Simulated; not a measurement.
# C₄H₆O: reading failed and doubtful runs

Aim: try 3 inputs for C₄H₆O as typed, read how each ends, and find what has to change.

Method: the settings change from run to run; program: unnamed code, Gaussian basis.

## Step 1: The relaxed structure

The geometry comes from an earlier relaxation with PBE0-D4 in a triple-zeta def2 set; it is a stationary point, not always the lowest conformer.

SMILES `C=CC(=C)O`, 11 atoms, charge 0, spin multiplicity 1.

Atoms are counted from 1 here; the program's logs count them from 0.

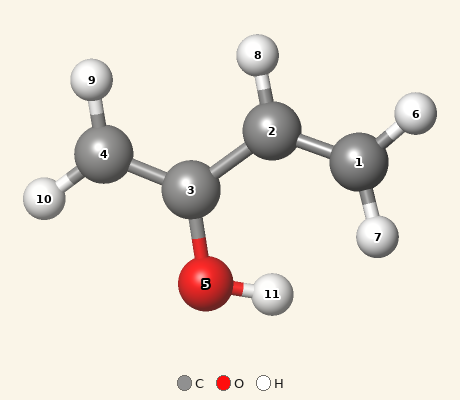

The geometry (carbon grey, oxygen red, hydrogen white); atoms are numbered from 1 in the order of the file.

## Step 2: Try 1

Contents of in.yaml:

```yaml
crystal:
  periodic: [false, false, false]
  atoms:
    - {symbol: C, position_ang: [-1.672923, -0.648680, -0.164289]}
    - {symbol: C, position_ang: [-0.573878, -0.276243, 0.487962]}
    - {symbol: C, position_ang: [0.640228, 0.249703, -0.122779]}
    - {symbol: C, position_ang: [1.638891, 0.749247, 0.609422]}
    - {symbol: O, position_ang: [0.730162, 0.251752, -1.476462]}
    - {symbol: H, position_ang: [-2.531556, -1.041747, 0.364580]}
    - {symbol: H, position_ang: [-1.782290, -0.559112, -1.241253]}
    - {symbol: H, position_ang: [-0.540821, -0.356805, 1.569517]}
    - {symbol: H, position_ang: [1.551598, 0.786627, 1.685654]}
    - {symbol: H, position_ang: [2.533449, 1.139318, 0.142978]}
    - {symbol: H, position_ang: [0.072341, -0.351061, -1.834630]}
basis:
  gaussian: {orbitals: def2-SVPD}
magnetization: {spin_polarized: true, initial_magnetization: 2}
hamiltonian: {xc: {name: HF}}
correlation: {method: mp2, frozen_orbitals: {C: 9}}
output: {forces: true}
```

Started as:

```bash
dft run in.yaml --threads 4 --pin off --events-out ev --progress --plain --max-ram 10444MiB
```

Standard output:

```text
Functional definition: HF
  name "HF"
  cite "Fock, Z. Phys. 61, 126 (1930) doi:10.1007/BF01340294"
  parent pbe
  exchange = exact_x
  correlation = 0
Error: "frozen_orbitals" has no count for O
```

Wall time 0.05 s (4 threads of Intel Xeon Platinum 8488C, shared host).

**Diagnosis.** The program refused the input. Frozen orbitals are typed for one element alone, and the program wants a count for each. It also asks for charge 0 and multiplicity 3, another species or state than the molecule above. Cure: leave frozen_orbitals out, or give every element a count that its core really has, and set charge and spin to those of the species named.

## Step 3: Try 2

Contents of in.yaml:

```yaml
crystal:
  periodic: [false, false, false]
  atoms:
    - {symbol: C, position_ang: [-1.672923, -0.648680, -0.164289]}
    - {symbol: C, position_ang: [-0.573878, -0.276243, 0.487962]}
    - {symbol: C, position_ang: [0.640228, 0.249703, -0.122779]}
    - {symbol: C, position_ang: [1.638891, 0.749247, 0.609422]}
    - {symbol: O, position_ang: [0.730162, 0.251752, -1.476462]}
    - {symbol: H, position_ang: [-2.531556, -1.041747, 0.364580]}
    - {symbol: H, position_ang: [-1.782290, -0.559112, -1.241253]}
    - {symbol: H, position_ang: [-0.540821, -0.356805, 1.569517]}
    - {symbol: H, position_ang: [1.551598, 0.786627, 1.685654]}
    - {symbol: H, position_ang: [2.533449, 1.139318, 0.142978]}
    - {symbol: H, position_ang: [0.072341, -0.351061, -1.834630]}
basis:
  gaussian: {orbitals: STO-3G, final_grid: {core_spheres: 20, valence_spheres: 16, degree: 47}, nuclear_model: gaussian}
magnetization: {spin_polarized: true, initial_magnetization: 1}
hamiltonian: {xc: {name: BHLYP}}
scf: {lower_state_search: full}
output: {forces: true}
```

The command is unchanged.

Standard output:

```text
Error: a molecule whose nuclei and cores have a total charge of 38 cannot have a net charge of 0 together with 1 unpaired electrons
```

Wall time 0.05 s (4 threads of Intel Xeon Platinum 8488C, shared host).

What is wrong: Refused before any calculation. The number of unpaired electrons doesn't fit the electron count. Cure: make charge and initial_magnetization agree: an even electron count takes an even number of unpaired electrons.

## Step 4: Try 3

Contents of in.yaml:

```yaml
crystal:
  periodic: [false, false, false]
  atoms:
    - {symbol: C, position_ang: [-0.985282, -0.418050, -0.097080]}
    - {symbol: C, position_ang: [-0.393937, -0.145244, 0.367080]}
    - {symbol: C, position_ang: [0.374460, 0.155258, -0.033155]}
    - {symbol: C, position_ang: [1.226307, 0.482682, 0.439605]}
    - {symbol: O, position_ang: [0.458450, 0.138108, -1.076735]}
    - {symbol: H, position_ang: [-1.523690, -0.871842, 0.238068]}
    - {symbol: H, position_ang: [-1.072250, -0.384722, -0.840905]}
    - {symbol: H, position_ang: [-0.496096, -0.216099, 0.985455]}
    - {symbol: H, position_ang: [0.881427, 0.546466, 1.032304]}
    - {symbol: H, position_ang: [1.547893, 0.796458, 0.113873]}
    - {symbol: H, position_ang: [0.080063, -0.142544, -1.126034]}
basis:
  gaussian: {orbitals: aug-cc-pVTZ}
magnetization: {spin_polarized: true, initial_magnetization: 0}
hamiltonian: {xc: {name: BHLYP}, dispersion: d3bj}
scf: {lower_state_search: off}
output: {forces: true}
```

Same command.

Standard output, cut to the lines that bear on the results:

```text
Functional definition: BHLYP
  name "BHLYP"
  cite "Becke, J. Chem. Phys. 98, 1372 (1993) doi:10.1063/1.464304"
  cite "Becke, Phys. Rev. A 38, 3098 (1988) doi:10.1103/PhysRevA.38.3098"
  cite "Lee, Yang & Parr, Phys. Rev. B 37, 785 (1988) doi:10.1103/PhysRevB.37.785"
[...]
1522 factors; their error is unknown
[...]
mean field -6165.76605146 eV, -226.5877230849 hartree, gradient 4.8e-6 eV, S^2 0.000000; 0 other end points of the search recorded, 0 dependent functions left out
[...]
reference -6165.76622766 eV, -226.5877295602 hartree; 19, 19 occupied and 349, 349 virtual orbitals, 1522 factors
Total energy: -6166.05168471 eV, -226.5982199130 hartree
Atom 0 at    -0.985282    -0.418050    -0.097080 Å, force  -110.696808   -48.702920   -72.041520 eV/Å
Atom 1 at    -0.393937    -0.145244     0.367080 Å, force    51.346800    32.004391    67.548561 eV/Å
Atom 2 at     0.374460     0.155258    -0.033155 Å, force    50.315573    20.962060   -23.398430 eV/Å
Atom 3 at     1.226307     0.482682     0.439605 Å, force    -9.893054   -50.278004    49.374639 eV/Å
Atom 4 at     0.458450     0.138108    -1.076735 Å, force   159.543494   115.084060   -17.844656 eV/Å
Atom 5 at    -1.523690    -0.871842     0.238068 Å, force   -21.183224   -15.145152     9.717279 eV/Å
Atom 6 at    -1.072250    -0.384722    -0.840905 Å, force    -5.702895     0.276062   -31.801673 eV/Å
Atom 7 at    -0.496096    -0.216099     0.985455 Å, force    -7.933318    -6.705307    68.267754 eV/Å
Atom 8 at     0.881427     0.546466     1.032304 Å, force   -16.740561     6.680680    44.509497 eV/Å
Atom 9 at     1.547893     0.796458     0.113873 Å, force    68.359336    62.686177   -63.766458 eV/Å
Atom 10 at     0.080063    -0.142544    -1.126034 Å, force  -157.415343  -116.862047   -30.564994 eV/Å
Dipole moment:    -0.461746    -0.130617     0.010571 e Å
Checks for a lower state left out: stability, starts, cluster_reference, orbital_swaps, neighbouring_geometries, increment
```

It took 7.5 s on 4 threads of Intel Xeon Platinum 8488C, shared host; peak memory 1.6 GiB.

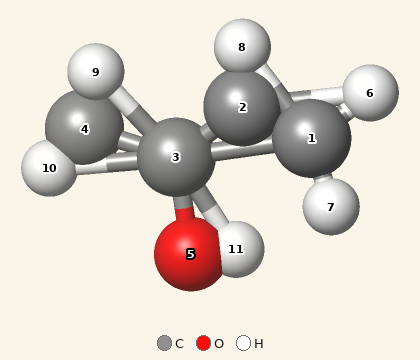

The geometry of this input.

**Diagnosis.** The run converged, but a converged run isn't a right one. The geometry is squeezed well below its size. The shortest distance is 0.47 Å (O5–H11), against 0.96 Å in the relaxed molecule. Its coordinates are also moved off the relaxed structure. Its energy is no property of the relaxed molecule. Cure: use the relaxed coordinates.

## Step 5: How the tries ended

```tsv
try	level	ended	cause	time
1	MP2/def2-SVPD	refused	frozen orbitals are typed for one element alone, and the program wants a count for each	0.05 s
2	BHLYP/STO-3G	refused	the number of unpaired electrons doesn't fit the electron count	0.05 s
3	BHLYP/aug-cc-pVTZ	converged	the geometry is squeezed well below its size	7.5 s
```

In words: 2 refused, 1 converged. A refusal costs next to no computing time. The dangerous case is the input that converges on a wrong geometry, charge, spin, basis or grid: often only a look at the input shows it.
